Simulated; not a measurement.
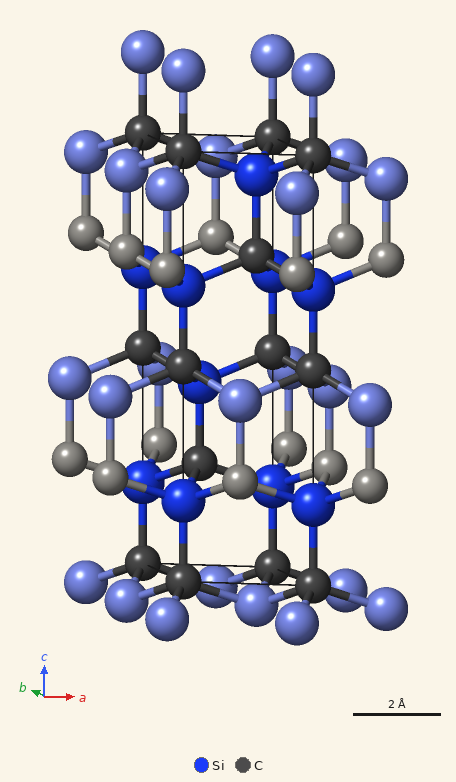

**Figure 1.** The structure as given in the input (ball-and-stick view of the cell of the calculation, seen slightly off an axis; neighbours outside the cell are drawn fainter).

## SiC: single-point calculation

System: SiC (P6₃mc, 8 atoms in the cell).
Method: DFT PBE, scalar-relativistic, plane waves, PAW, no spin polarisation.

The structure derives from a Materials Project entry.

**Input**
```yaml
crystal:
  lattice:
    - [3.07569415, 0.0, 0.0]
    - [-1.53784707, 2.66362927, 0.0]
    - [0.0, 0.0, 10.07064648]
  atoms:
    - { symbol: Si, position: [0.66666667, 0.33333333, 0.93784198] }
    - { symbol: Si, position: [0.33333333, 0.66666667, 0.43784198] }
    - { symbol: Si, position: [0.0, 0.0, 0.68789438] }
    - { symbol: Si, position: [0.0, 0.0, 0.18789438] }
    - { symbol: C, position: [0.66666667, 0.33333333, 0.74980259] }
    - { symbol: C, position: [0.33333333, 0.66666667, 0.24980259] }
    - { symbol: C, position: [0.0, 0.0, 0.50046005] }
    - { symbol: C, position: [0.0, 0.0, 0.00046005] }
basis:
  ecutwfc: 420
kpoints:
  mp_grid: { grid: [6, 6, 2] }
hamiltonian:
  xc: pbe
scf:
  occupations: { method: gaussian, width: 0.1 }
output:
  forces: true
  stress: true
  eigenvalues: true
```

Machine: 8 threads of Arm Neoverse V2, 128 GiB of memory available, shared host.

Run as:
```bash
dft run input.yaml --threads 8 --pin off --max-ram 20480MiB --backend cpu --events-out ev --progress --plain --runs-dir out
```

**Log**
```
Engine: dft, aarch64-unknown-linux-gnu
Pseudopotentials: kind: paw
Pseudopotential: Si, paw, valence charge 4, recommended cutoff 420 eV (normal), Si.paw
Pseudopotential: C, paw, valence charge 4, recommended cutoff 420 eV (normal), C.paw
Functional definition: PBE
  parameter kappa = 0.804
  parameter beta = 0.06672455060314922
  exchange = pbe_x(kappa = kappa, mu = beta*pi^2/3)
  correlation = pbe_c(beta = beta)
Crystal: 8 atoms, lattice volume = 82.504 Å³
Basis set: ecut = 420 eV, 1605 PW (Γ), exchange–correlation on 48×48×144 points (8 copies of the dense FFT grid, shifted against one another)
Bands: 24, of which v1, the nominal top of the filled ones, is band 16 counted from 1 (15 counted from 0)
Symmetry: 12 space group operations
Space group: P63mc (ITA 186), of the structure as read, at distance tolerance 4.4e-5 Å
k-points: 14 of 72
Non-local potential: Si, projectors of the file, l = 0: 2, l = 1: 2, l = 2: 2
Non-local potential: C, projectors of the file, l = 0: 2, l = 1: 2, l = 2: 1
PAW form: soft (Blöchl's): semilocal exchange-correlation on the pseudo side does not see the compensation charge
PAW one-centre angular grid: Si, 110 points (default); XC on 64 Gauss nodes
PAW one-centre angular grid: C, 110 points (default); XC on 64 Gauss nodes
Initial density: superposition of atomic densities (neutral atoms: chi_scale 0, normalization atom), corrected by the library's trained network
Initial wavefunctions: pseudopotential atomic-orbital guess
Functional: x = pbe(κ = 0.804, μ = 0.2195149727645171), c = pbe(β = 0.06672455060314922)
SCF iter   1: F=—  HF=-3548.606007 eV  |F-HF|=—  |Δ(HF+E_count)|=         —  Δρ=2.49e-3  dr2=5.24e-3  ethr=1.77e-3  ⟨swp⟩=6.1  Hψ=1881  notcnv=0
preconditioner: auto → none  [insulator: Δε(μ)=2.199 eV  Ē_g=11.968 eV  σ=0.100 eV  W_gap=1.00  n_scr=6 (ndim 8)  ℏωp=23.1 eV  f_vac=0.000  D(μ)=0.00/eV (n_scr^D=0)  ε∞_Penn≈4.7]
SCF iter   2: F=—  HF=-3548.605985 eV  |F-HF|=—  |Δ(HF+E_count)|=   2.17e-5  Δρ=7.46e-4  dr2=2.10e-4  ethr=1.64e-5  ⟨swp⟩=2.3  Hψ=639  notcnv=0  defer=2
SCF iter   3: F=—  HF=-3548.606193 eV  |F-HF|=—  |Δ(HF+E_count)|=   2.08e-4  Δρ=3.03e-4  dr2=3.14e-5  ethr=6.57e-7  ⟨swp⟩=2.4  Hψ=532  notcnv=0
automatic band count: iteration 3 solves 22 bands in place of 24: the levels show a gap, and the empty bands left out lie too high to hold charge; the band table lists the bands solved (type scf.n_extra_bands for more)
SCF iter   4: F=—  HF=-3548.606167 eV  |F-HF|=—  |Δ(HF+E_count)|=   2.60e-5  Δρ=5.04e-5  dr2=4.31e-6  ethr=9.80e-8  ⟨swp⟩=2.1  Hψ=518  notcnv=0
SCF iter   5: F=—  HF=-3548.606167 eV  |F-HF|=—  |Δ(HF+E_count)|=   7.47e-9  Δρ=1.62e-5  dr2=1.71e-7  ethr=1.35e-8  ⟨swp⟩=2.0  Hψ=443  notcnv=0
SCF iter   6: F=-3548.606167 eV  HF=-3548.606167 eV  |F-HF|=9.25e-9  |Δ(HF+E_count)|=   2.22e-7  Δρ=3.63e-6  dr2=6.71e-9  ethr=3.13e-10  ⟨swp⟩=7.1  Hψ=1361  notcnv=0
SCF 1 converged in 6 iterations: F = -3548.606167 eV  dr2 = 6.71e-9
  greatest PAW one-centre occupation: 0.646 electrons in one spin orbital (limit 2), on the C atom at site 5 (counted from 0), in its partial waves of l = 0
```

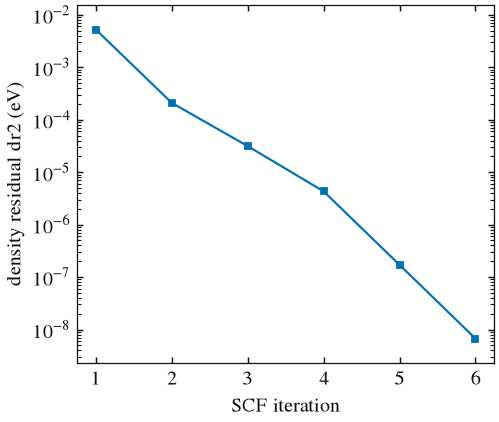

**Figure 2.** Convergence of the self-consistent field: density residual dr2 against the SCF iteration. The residual falls at every step.

```
SCF converged after 6 iterations
Free energy (F): -3548.606167 eV
Harris-Foulkes:  -3548.606167 eV  (|F-HF|=9.25e-9)
Internal energy: -3548.606167 eV  (E = F + TS)
E sigma→0 (E₀):  -3548.606167 eV
Fermi energy:    10.702786 eV
--- Per-component energies (eV) ---
  E_band       = 115.888670
  E_kinetic    = 543.757527
  E_local      = -418.624141  (includes V_loc(G=0)·N_el)
  E_nonlocal   = 207.466825
  E_hartree    = 129.035097
  E_xc         = -422.298961
  E_vxc        = -437.858309  (∫ρ·V_xc dr)
  E_paw        = -2448.421260  (= ΣΔE_a)
  E_vpaw       = -36.923222  (= ΣTr[D̂ρ^β])
  E_aug_tail   = 0.000057  (compensation charges beyond the density's cutoff)
  E_ewald      = -1139.521310
  E_smearing   = -0.000000  (= −TS)
  E_closure    = 0.000000  (closes the sum)
  Σ components = -3548.606167   (vs F -3548.606167, Δ=0.00e0)
--- Forces (eV/Å), atoms counted from 1 ---
  atom   1  Si     0.00000000     0.00000000     0.00038554
  atom   2  Si     0.00000000    -0.00000000     0.00038554
  atom   3  Si     0.00000000    -0.00000000     0.00670430
  atom   4  Si     0.00000000     0.00000000     0.00670430
  atom   5  C      0.00000000     0.00000000    -0.00121425
  atom   6  C     -0.00000000    -0.00000000    -0.00121425
  atom   7  C     -0.00000000     0.00000000    -0.00588400
  atom   8  C      0.00000000    -0.00000000    -0.00588400
  max |Σ_I F_I| component: 1.68e-5 eV/Å
--- Stress (GPa, compression-positive) ---
        4.025749       0.000000       0.000000
        0.000000       4.025749       0.000000
        0.000000       0.000000       3.753040
  P = ⅓ Tr σ = 3.9348 GPa (39.348 kbar)
--- Band table (eV; the first three rows and the last of 14) ---
  k-point 0: bands = ["-5.9167", "-4.7368", "-4.6998", "-2.3391", "0.9610", "5.2022", "5.2434", "8.4044", "8.4044", "8.8657", "8.8657", "9.0079", "9.0079", "9.5392", "9.5917", "9.5917", "14.6998", "15.2785", "15.8932", "15.9238", "16.5819", "16.5819"]
  k-point 1: bands = ["-5.6115", "-5.6115", "-3.3600", "-3.3600", "2.4734", "2.4734", "8.0449", "8.0449", "8.5483", "8.5483", "8.5483", "8.5483", "9.3852", "9.3852", "9.3852", "9.3852", "14.9083", "14.9083", "16.3668", "16.3668", "16.6704", "16.6704"]
  k-point 2: bands = ["-5.4359", "-4.2733", "-4.2338", "-1.9397", "1.3956", "5.2189", "5.2856", "6.2957", "7.1558", "7.3048", "7.6721", "8.0620", "8.3657", "8.4272", "9.2060", "9.3454", "14.3729", "15.0598", "15.3370", "16.4075", "16.7456", "17.0469"]
  k-point 13: bands = ["-1.3047", "-1.3047", "-1.2273", "-1.2273", "2.2154", "2.2154", "2.5268", "2.5268", "3.8393", "3.8393", "4.5641", "4.5641", "6.8363", "6.8363", "7.1386", "7.1386", "12.8315", "12.8315", "16.2794", "16.2794", "16.3094", "16.3094"]
```

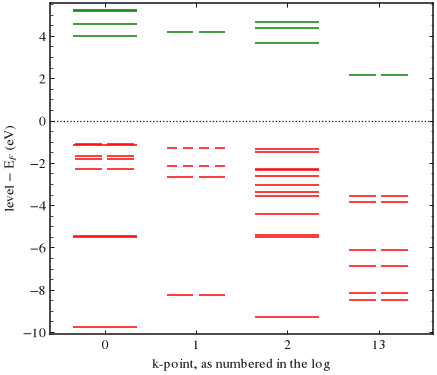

**Figure 3.** Kohn–Sham levels near the Fermi level (dotted) at the few k-points that the log prints; levels within 0.02 eV of each other stand side by side. Among these points the highest filled and lowest empty levels are 3.24 eV apart; the gap on the full mesh, 2.22 eV, has an edge at a point that isn't printed.

**Summary**

```csv
quantity,value
outcome,converged
space group (tolerance 0.01 Å),P6₃mc (186)
electrons treated,32
free energy,−3548.6062 eV
Fermi energy,10.703 eV
gap on the k-point mesh,2.22 eV
pressure,3.93 GPa
largest force (length of the vector),0.007 eV/Å
wall time,0.51 s (CPU time 2.5 s)
peak memory,0.36 GiB
```
